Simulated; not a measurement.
# Tuning the hybrid under G0W0: LiTaO3 (R3c)

How do the start's gap and the G0W0 gap of LiTaO3 (R3c) follow the exact-exchange fraction?

Calculated with an electronic-structure code; G0W0 on a series of starts, plane waves, PAW.

## 1. The starting structure

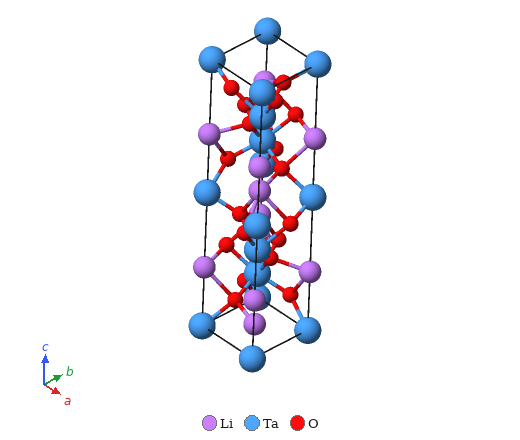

The cell as given, slightly off an axis (lithium purple, tantalum blue, oxygen red). This picture shows the conventional cell, with its axes. Bonds to atoms that aren't drawn are left out. Some periodic images of atoms are drawn too.

The cell and positions come from the Crystallography Open Database and are kept as given unless a step says otherwise. Spin-orbit coupling is left out unless a step names it.

## 2. Start PBE

Now the one-shot GW correction: screening in the RPA, then the self-energy of the levels asked for. This step takes PAW set soft_1 files.

This step: G0W0 on PBE, plane waves, PAW; PAW set soft_1.

File input.yaml:

```yaml
crystal:
  lattice:
    - [2.577, 1.4878316437, 4.5943333333]
    - [-2.577, 1.4878316437, 4.5943333333]
    - [0.0, -2.9756632874, 4.5943333333]
  atoms:
    - { symbol: Li, position: [0.2808, 0.2808, 0.2808] }
    - { symbol: Li, position: [0.7808, 0.7808, 0.7808] }
    - { symbol: Ta, position: [0.0009, 0.0009, 0.0009] }
    - { symbol: Ta, position: [0.5009, 0.5009, 0.5009] }
    - { symbol: O, position: [0.11927, 0.3637, 0.72643] }
    - { symbol: O, position: [0.72643, 0.11927, 0.3637] }
    - { symbol: O, position: [0.3637, 0.72643, 0.11927] }
    - { symbol: O, position: [0.22643, 0.8637, 0.61927] }
    - { symbol: O, position: [0.8637, 0.61927, 0.22643] }
    - { symbol: O, position: [0.61927, 0.22643, 0.8637] }
kpoints:
  mp_grid: { grid: [4, 4, 4] }
hamiltonian:
  xc: pbe
  pseudopotentials: { kind: paw, paw: { folder: soft_1 } }
scf:
  occupations: { method: fixed }
gw:
  n_empty_bands: 440
  ecut_chi: 150.0
  qp_bands: [v3, c3]
  qp_kpoints: band_edges
  screening: { model: contour_deformation }
```

The run is started by

```console
> dft run input.yaml --threads 2 --pin off --max-ram 73728MiB --backend cuda --events-out ev --progress --plain --runs-dir out --devices 1 --max-vram 13GiB
```

Numbers of over 12 decimals in the logs are rounded to 6 here.

The program printed:

```text
GPUs: using 1 of 1 available (devices: 1).
Engine: dft, x86_64-unknown-linux-gnu
Pseudopotentials: kind: paw
Pseudopotential: Li, paw, valence charge 3, recommended cutoff 420 eV (normal), soft_1/Li.paw
Pseudopotential: Ta, paw, valence charge 13, recommended cutoff 420 eV (normal), soft_1/Ta.paw
Pseudopotential: O, paw, valence charge 6, recommended cutoff 420 eV (normal), soft_1/O.paw
Functional definition: PBE
  parameter kappa = 0.804
  parameter beta = 0.066725
  exchange = pbe_x(kappa = kappa, mu = beta*pi^2/3)
  correlation = pbe_c(beta = beta)
device memory: the entry about to start is reckoned to put 1.7 GiB on a device that reports 52.8 GiB free (of which the cap on the GPU budget leaves the run 13.0 GiB)
GPU FFT provider: cuFFT
GPU libraries: cuBLAS 13.8.2, cuFFT 12.4.0, cuSOLVER 12.3.4
Crystal: 10 atoms, lattice volume = 105.692 Å³
Basis set: ecut = 420 eV, 2079 PW (Γ)
Bands: 44, of which v1, the nominal top of the filled ones, is band 34 counted from 1 (33 counted from 0)
Symmetry: 6 space group operations
Space group: R3c (ITA 161), of the structure as read, at distance tolerance 4.7e-5 Å
k-points: 13 of 64 (time reversal used)
Non-local potential: Li, projectors of the file, l = 0: 3, l = 1: 2, l = 2: 1
Non-local potential: Ta, projectors of the file, l = 0: 3, l = 1: 2, l = 2: 2, l = 3: 1
Non-local potential: O, projectors of the file, l = 0: 2, l = 1: 2, l = 2: 1
PAW form: soft (Blöchl's): semilocal exchange-correlation on the pseudo side does not see the compensation charge
PAW one-centre angular grid: Li, 110 points (default); XC on 96 Gauss nodes
PAW one-centre angular grid: Ta, 590 points (default); XC on 64 Gauss nodes
PAW one-centre angular grid: O, 110 points (default); XC on 64 Gauss nodes
Initial density: superposition of atomic densities (chi_scale 0.1, normalization cell, long waves kept (reshape's long-wave potential 0.00 eV rms))
Initial wavefunctions: pseudopotential atomic-orbital guess
GPU buffer pool allocated for 64000 grid points (all kernels)
GPU transforms: local potential and band sums: pruned to the plane-wave sphere, on 40×40×40
Functional: x = pbe(κ = 0.804, μ = 0.219515), c = pbe(β = 0.066725)
SCF iter   1: F=—  HF=-23693.424756 eV  |F-HF|=—  |Δ(HF+E_count)|=         —  Δρ=7.11e-2  dr2=4.41e0  ethr=3.10e-3  ⟨swp⟩=4.0  Hψ=2012  notcnv=0  defer=60
preconditioner: auto → Resta (q_TF=auto, 2.535 Å⁻¹)  ε∞=4.8  [insulator: Δε(μ)=4.406 eV  Ē_g=12.879 eV  n_scr=26 (ndim 8)  ℏωp=25.0 eV  f_vac=0.000  ε∞_Penn≈4.8]
SCF iter   2: F=—  HF=-23692.786778 eV  |F-HF|=—  |Δ(HF+E_count)|=   6.38e-1  Δρ=3.50e-2  dr2=7.35e-1  ethr=3.10e-3  ⟨swp⟩=2.2  Hψ=999  notcnv=0  defer=78
SCF iter   3: F=—  HF=-23692.769873 eV  |F-HF|=—  |Δ(HF+E_count)|=   1.69e-2  Δρ=1.65e-2  dr2=2.41e-1  ethr=1.08e-3  ⟨swp⟩=2.0  Hψ=777  notcnv=0  defer=103
SCF iter   4: F=—  HF=-23692.787127 eV  |F-HF|=—  |Δ(HF+E_count)|=   1.73e-2  Δρ=2.74e-3  dr2=6.74e-3  ethr=3.55e-4  ⟨swp⟩=2.9  Hψ=978  notcnv=0  defer=104
SCF iter   5: F=—  HF=-23692.793231 eV  |F-HF|=—  |Δ(HF+E_count)|=   6.10e-3  Δρ=5.15e-4  dr2=4.01e-4  ethr=9.91e-6  ⟨swp⟩=2.0  Hψ=784  notcnv=0  defer=104
SCF iter   6: F=—  HF=-23692.793680 eV  |F-HF|=—  |Δ(HF+E_count)|=   4.49e-4  Δρ=1.13e-4  dr2=1.68e-5  ethr=5.89e-7  ⟨swp⟩=2.0  Hψ=934  notcnv=0  defer=85
SCF iter   7: F=—  HF=-23692.793704 eV  |F-HF|=—  |Δ(HF+E_count)|=   2.38e-5  Δρ=2.83e-5  dr2=8.96e-7  ethr=2.47e-8  ⟨swp⟩=2.1  Hψ=869  notcnv=0  defer=50
SCF iter   8: F=-23692.793706 eV  HF=-23692.793706 eV  |F-HF|=4.20e-8  |Δ(HF+E_count)|=   1.42e-6  Δρ=5.99e-6  dr2=3.40e-8  ethr=1.47e-10  ⟨swp⟩=11.3  Hψ=2212  notcnv=0
SCF 1 converged in 8 iterations: F = -23692.793706 eV  dr2 = 3.40e-8
[...]
device memory: the entry about to start is reckoned to put 2.1 GiB on a device that reports 52.8 GiB free (of which the cap on the GPU budget leaves the run 13.0 GiB)
NSCF: frozen V_eff on 13 k-points
[...]
device memory: the entry about to start is reckoned to put 4.4 GiB on a device that reports 52.8 GiB free (of which the cap on the GPU budget leaves the run 13.0 GiB)
NSCF: frozen V_eff on 13 k-points
G₀W₀ screening: q 1/13
[... further progress lines ...]
device memory: the entry about to start is reckoned to put 0.7 GiB on a device that reports 50.3 GiB free (of which the cap on the GPU budget leaves the run 13.0 GiB)
NSCF: frozen V_eff on 1 k-points
device memory: the entry about to start is reckoned to put 0.7 GiB on a device that reports 50.3 GiB free (of which the cap on the GPU budget leaves the run 13.0 GiB)
NSCF: frozen V_eff on 1 k-points
device memory: the entry about to start is reckoned to put 0.7 GiB on a device that reports 50.3 GiB free (of which the cap on the GPU budget leaves the run 13.0 GiB)
NSCF: frozen V_eff on 1 k-points
SCF converged after 8 iterations
Free energy (F): -23692.793706 eV
Harris-Foulkes:  -23692.793706 eV  (|F-HF|=4.20e-8)
Internal energy: -23692.793706 eV  (E = F + TS)
E sigma→0 (E₀):  -23692.793706 eV
Fermi energy:    7.602100 eV
--- Per-component energies (eV) ---
  E_band       = -594.117077
  E_kinetic    = 1824.003518
  E_local      = -3994.780695  (includes V_loc(G=0)·N_el)
  E_nonlocal   = 257.660452
  E_hartree    = 1429.907936
  E_xc         = -1089.230898
  E_vxc        = -1037.358235  (∫ρ·V_xc dr)
  E_paw        = -17635.934338  (= ΣΔE_a)
  E_vpaw       = -503.463433  (= ΣTr[D̂ρ^β])
  E_aug_tail   = 0.005275  (compensation charges beyond the density's cutoff)
  E_ewald      = -4484.424955
  E_smearing   = -0.000000  (= −TS)
  E_closure    = -0.000000  (closes the sum)
  Σ components = -23692.793706   (vs F -23692.793706, Δ=0.00e0)
--- Band table (eV; the first three rows and the last of 13) ---
  k-point 0: bands = [... 30 lower, 7.1313, 7.2534, 7.6021, 7.6021, 11.5435, 11.5435, 11.8852, 13.5839, ... 6 higher]
  k-point 1: bands = [... 30 lower, 7.2116, 7.2704, 7.4366, 7.5451, 11.8096, 11.8537, 12.2561, 13.4928, ... 6 higher]
  k-point 2: bands = [... 30 lower, 7.2720, 7.2720, 7.3792, 7.3792, 12.3249, 12.3249, 12.9902, 12.9902, ... 6 higher]
  k-point 12: bands = [... 30 lower, 7.3241, 7.3241, 7.3241, 7.3241, 12.8998, 12.8998, 13.1870, 13.1870, ... 6 higher]
--- G₀W₀: contour deformation, 6 samples at zero and on the imaginary axis and 1 off it, 64 q-points, 440 empty bands' worth ---
  eigenvalues of the whole cell's RPA ε∞ on this k-mesh (on a slab, of 1 + 4πα/V) = 4.7329, 4.7329, 4.8138; static W/v taken at q = 0 is 0.210144
  gw.qp_kpoints: band_edges: 13 of 13 stored k-points solved, in 1 pass; an edge of the gap read off the rows below is read off those points alone
    ik  band        ε_KS         Σx   Σc(E_QP)       V_xc       Z   E_QP_lin       E_QP  E_QP is
     0    32      7.2534   -26.0033     4.3141   -20.9946  0.7501     6.5517     6.5588  root
     0    33      7.6021   -26.0353     4.5258   -20.8372  0.7450     6.9229     6.9297  root
     0    34      7.6021   -26.0353     4.5258   -20.8372  0.7450     6.9229     6.9297  root
     0    35     11.5435   -13.6341    -4.6608   -19.1255  0.7976    12.3818    12.3740  root
     0    36     11.5435   -13.6341    -4.6608   -19.1255  0.7976    12.3818    12.3740  root
     0    37     11.8852   -13.9339    -4.5893   -19.3567  0.7921    12.7270    12.7188  root
     1    32      7.2704   -25.8417     4.5460   -20.5757  0.7445     6.5421     6.5504  root
     1    33      7.4366   -25.6918     4.5719   -20.4225  0.7419     6.7314     6.7391  root
     1    34      7.5451   -25.9770     4.5480   -20.7514  0.7437     6.8604     6.8675  root
     1    35     11.8096   -13.9395    -4.6550   -19.4441  0.7936    12.6676    12.6591  root
     1    36     11.8537   -13.7537    -4.6587   -19.2616  0.7939    12.7114    12.7029  root
     1    37     12.2561   -14.2563    -4.7034   -19.8462  0.7869    13.1528    13.1426  root
     2    32      7.2720   -25.9175     4.6021   -20.5957  0.7438     6.5440     6.5523  root
     2    33      7.3792   -25.7567     4.5834   -20.4733  0.7416     6.6714     6.6793  root
[...]
12    33      7.3241   -25.7416     4.5810   -20.4519  0.7420     6.6073     6.6154  root
    12    34      7.3241   -25.7416     4.5810   -20.4519  0.7420     6.6073     6.6154  root
    12    35     12.8998   -13.8800    -4.9356   -19.7099  0.7805    13.8058    13.7940  root
    12    36     12.8998   -13.8800    -4.9356   -19.7099  0.7805    13.8058    13.7940  root
    12    37     13.1870   -15.0251    -4.9661   -20.9805  0.7703    14.1921    14.1762  root
```

It took 43 s on 1 × NVIDIA H100 80GB HBM3 (shared by 6 runs) with 2 threads of AMD EPYC 7R13 (Zen 3), shared host; peak memory 1.7 GiB.

The column dr2 measures how far the density is from self-consistency, as an energy; F and HF (Harris–Foulkes) agree once it is small.

This step gave:

```yaml
bands_summed: 474
rpa_eps_infinity_on_this_mesh_eigenvalues: 4.733, 4.733, 4.814
plane_waves_in_the_screening_matrix: 453
q_points_in_the_mesh: 64
g0w0_gap_on_the_mesh: 5.444 eV
k_of_the_valence_top: 0, 0, 0
k_of_the_conduction_bottom: 0, 0, 0
starting_gap_on_the_mesh: 3.941 eV
z_at_the_valence_top: 0.7450
z_at_the_conduction_bottom: 0.7976
least_direct_g0w0_gap_on_the_computed_points: 5.444 eV
```

The gap on the mesh goes from 3.94 eV to 5.44 eV, a correction of +1.50 eV. Between the two edge states, bare exchange in place of the xc potential would open the gap by 10.69 eV, and correlation takes back 9.19 eV.

## 3. Start PBE with 10 % screened exact exchange

The share of exact exchange in the start is moved, to follow start and result together. These starts are built on PBE, whatever the semilocal base run was.

This step: G0W0 on PBE, screened, (fraction 0.1, omega 0.2078 1/A), plane waves, PAW; PAW set soft_1.

Changes to input.yaml since step 2:

```diff
@@ -19,3 +19,6 @@
 hamiltonian:
-  xc: pbe
+  xc:
+    exchange: pbe
+    correlation: pbe
+    exx: { coeff: 0.1, omega: 0.2078 }
   pseudopotentials: { kind: paw, paw: { folder: soft_1 } }
```

The program printed:

```text
GPUs: using 1 of 1 available (devices: 1).
[...]
davidson cushion auto → on  (no smearing: the cushion is to keep the highest requested band from converging to the state above it; pin scf.eigensolver.cushion to override)
[...]
GPU FFT provider: cuFFT
GPU libraries: cuBLAS 13.8.2, cuFFT 12.4.0, cuSOLVER 12.3.4
Crystal: 10 atoms, lattice volume = 105.692 Å³
Basis set: ecut = 420 eV, 2079 PW (Γ)
Bands: 44, of which v1, the nominal top of the filled ones, is band 34 counted from 1 (33 counted from 0)
Symmetry: 6 space group operations
[...]
k-points: 13 of 64 (time reversal used)
[...]
GPU buffer pool allocated for 64000 grid points (all kernels)
[...]
SCF iter   1: F=—  HF=-23693.356560 eV  |F-HF|=—  |Δ(HF+E_count)|=         —  Δρ=7.11e-2  dr2=4.50e0  ethr=1.00e-1  ⟨swp⟩=4.6  Hψ=1761  notcnv=0
[...]
0    32      6.8111   -26.0413     4.1446   -21.4466  0.7653     6.3586     6.3611  root
     0    33      7.1612   -26.0515     4.3407   -21.2850  0.7607     6.7331     6.7353  root
     0    34      7.1612   -26.0515     4.3407   -21.2850  0.7607     6.7331     6.7353  root
     0    35     11.6846   -13.4394    -4.5931   -18.7808  0.8106    12.4382    12.4328  root
     0    36     11.6846   -13.4394    -4.5931   -18.7808  0.8106    12.4382    12.4328  root
     0    37     12.0308   -13.7123    -4.5329   -18.9979  0.8055    12.7892    12.7835  root
     1    32      6.8160   -25.8757     4.3520   -21.0565  0.7604     6.3459     6.3488  root
     1    33      6.9901   -25.7115     4.3818   -20.8816  0.7579     6.5394     6.5420  root
[...]
12    34      6.8714   -25.7634     4.3896   -20.9158  0.7580     6.4105     6.4133  root
    12    35     13.0891   -13.6991    -4.8275   -19.3185  0.7950    13.8887    13.8810  root
    12    36     13.0891   -13.6991    -4.8275   -19.3185  0.7950    13.8887    13.8810  root
    12    37     13.3878   -14.8450    -4.8557   -20.5850  0.7858    14.2824    14.2720  root
[key lines of the parts left out:]
Free energy (F): -23692.773980 eV
Fermi energy:    7.161177 eV
```

Elapsed: 1.7 min, on 1 × NVIDIA H100 80GB HBM3 (shared by 6 runs) with 2 threads; peak memory 2.2 GiB.

Numbers from this step:

```
bands summed                                 : 474
RPA ε∞ on this mesh (eigenvalues)            : 4.300, 4.300, 4.350
plane waves in the screening matrix          : 453
q-points in the mesh                         : 64
G0W0 gap on the mesh                         : 5.697 eV
k of the valence top                         : 0, 0, 0
k of the conduction bottom                   : 0, 0, 0
starting gap on the mesh                     : 4.523 eV
Z at the valence top                         : 0.7607
Z at the conduction bottom                   : 0.8106
least direct G0W0 gap on the computed points : 5.697 eV
```

Against the run with 4×4×4 mesh, 440 empty bands, screening to 150 eV, PAW set soft_1 files on PBE, the gap moves by +0.25 eV, while the start moved by +0.58 eV.

## 4. Start PBE with 20 % screened exact exchange

This step: G0W0 on PBE, screened, (fraction 0.2, omega 0.2078 1/A), plane waves, PAW; PAW set soft_1.

Changes to input.yaml since step 3:

```diff
@@ -22,3 +22,3 @@
     correlation: pbe
-    exx: { coeff: 0.1, omega: 0.2078 }
+    exx: { coeff: 0.2, omega: 0.2078 }
   pseudopotentials: { kind: paw, paw: { folder: soft_1 } }
```

The program printed:

```text
GPUs: using 1 of 1 available (devices: 1).
[...]
GPU FFT provider: cuFFT
GPU libraries: cuBLAS 13.8.2, cuFFT 12.4.0, cuSOLVER 12.3.4
Crystal: 10 atoms, lattice volume = 105.692 Å³
Basis set: ecut = 420 eV, 2079 PW (Γ)
Bands: 44, of which v1, the nominal top of the filled ones, is band 34 counted from 1 (33 counted from 0)
Symmetry: 6 space group operations
[...]
k-points: 13 of 64 (time reversal used)
[...]
1    32      6.3509   -25.9103     4.1691   -21.5516  0.7751     6.1609     6.1613  root
     1    33      6.5321   -25.7324     4.2022   -21.3565  0.7727     6.3581     6.3584  root
[...]
12    34      6.4070   -25.7865     4.2085   -21.3963  0.7728     6.2249     6.2253  root
    12    35     13.2896   -13.5202    -4.7203   -18.9171  0.8083    13.9709    13.9662  root
    12    36     13.2896   -13.5202    -4.7203   -18.9171  0.8083    13.9709    13.9662  root
    12    37     13.5988   -14.6670    -4.7469   -20.1785  0.7998    14.3699    14.3634  root
[key lines of the parts left out:]
Free energy (F): -23692.870649 eV
Fermi energy:    6.708119 eV
```

Run time: 94 s. Hardware: 1 × NVIDIA H100 80GB HBM3 (shared by 6 runs) with 2 threads; peak memory 2.2 GiB.

This step gave:

| Property | Result |
| --- | --- |
| bands summed | 474 |
| RPA ε∞ on this mesh (eigenvalues) | 3.944, 3.944, 3.973 |
| plane waves in the screening matrix | 453 |
| G0W0 gap on the mesh | 5.939 eV |
| k of the valence top | 0, 0, 0 |
| k of the conduction bottom | 0, 0, 0 |
| starting gap on the mesh | 5.133 eV |
| least direct G0W0 gap on the computed points | 5.939 eV |

Against the run with 4×4×4 mesh, 440 empty bands, screening to 150 eV, PAW set soft_1 files on PBE with 10 % screened exact exchange, the gap moves by +0.24 eV, while the start moved by +0.61 eV.

## 5. Start PBE with 30 % screened exact exchange

This step: G0W0 on PBE, screened, (fraction 0.3, omega 0.2078 1/A), plane waves, PAW; PAW set soft_1.

Changes to input.yaml since step 4:

```diff
@@ -22,3 +22,3 @@
     correlation: pbe
-    exx: { coeff: 0.2, omega: 0.2078 }
+    exx: { coeff: 0.3, omega: 0.2078 }
   pseudopotentials: { kind: paw, paw: { folder: soft_1 } }
```

The program printed:

```text
GPUs: using 1 of 1 available (devices: 1).
[...]
GPU FFT provider: cuFFT
GPU libraries: cuBLAS 13.8.2, cuFFT 12.4.0, cuSOLVER 12.3.4
Crystal: 10 atoms, lattice volume = 105.692 Å³
Basis set: ecut = 420 eV, 2079 PW (Γ)
Bands: 44, of which v1, the nominal top of the filled ones, is band 34 counted from 1 (33 counted from 0)
Symmetry: 6 space group operations
[...]
k-points: 13 of 64 (time reversal used)
[...]
1    32      5.8753   -25.9454     3.9964   -22.0605  0.7886     5.9866     5.9868  root
     1    33      6.0628   -25.7543     4.0320   -21.8468  0.7863     6.1871     6.1873  root
[...]
12    34      5.9314   -25.8106     4.0370   -21.8924  0.7864     6.0500     6.0502  root
    12    35     13.5007   -13.3434    -4.6138   -18.5063  0.8205    14.0524    14.0497  root
    12    36     13.5007   -13.3434    -4.6138   -18.5063  0.8205    14.0524    14.0497  root
    12    37     13.8198   -14.4915    -4.6392   -19.7619  0.8127    14.4548    14.4511  root
[key lines of the parts left out:]
Free energy (F): -23693.079543 eV
Fermi energy:    6.243358 eV
```

The job ended after 2 min (1 × NVIDIA H100 80GB HBM3 (shared by 6 runs) with 2 threads; peak memory 2.2 GiB).

This step gave:

| Property | Result |
| --- | --- |
| bands summed | 474 |
| RPA ε∞ on this mesh (eigenvalues) | 3.646, 3.646, 3.661 |
| plane waves in the screening matrix | 453 |
| G0W0 gap on the mesh | 6.171 eV |
| k of the valence top | 0, 0, 0 |
| k of the conduction bottom | 0, 0, 0 |
| starting gap on the mesh | 5.770 eV |
| least direct G0W0 gap on the computed points | 6.171 eV |

Against the run with 4×4×4 mesh, 440 empty bands, screening to 150 eV, PAW set soft_1 files on PBE with 20 % screened exact exchange, the gap moves by +0.23 eV, while the start moved by +0.64 eV.

(Part 1 of 2 ends here.)

[Paths, hosts, dates, memory and timing lines, banners, echoed tables and standing remarks are left out of the program output.]

[Logs are printed without paths, hosts, clocks, repeated set-up lines and the standing remarks that a program may print on its own settings, such as how far it seeks lower states.]

[Runs of the session that timed out or met a known fault of the program may be left out.]

[Cells called generated may have been cut or substituted from an entry of the Crystallography Open Database or the Materials Project.]

[Hosts, paths, dates, database ids (printed as entryN), source tags and the programs' standing remarks are cut or masked in the printed files.]
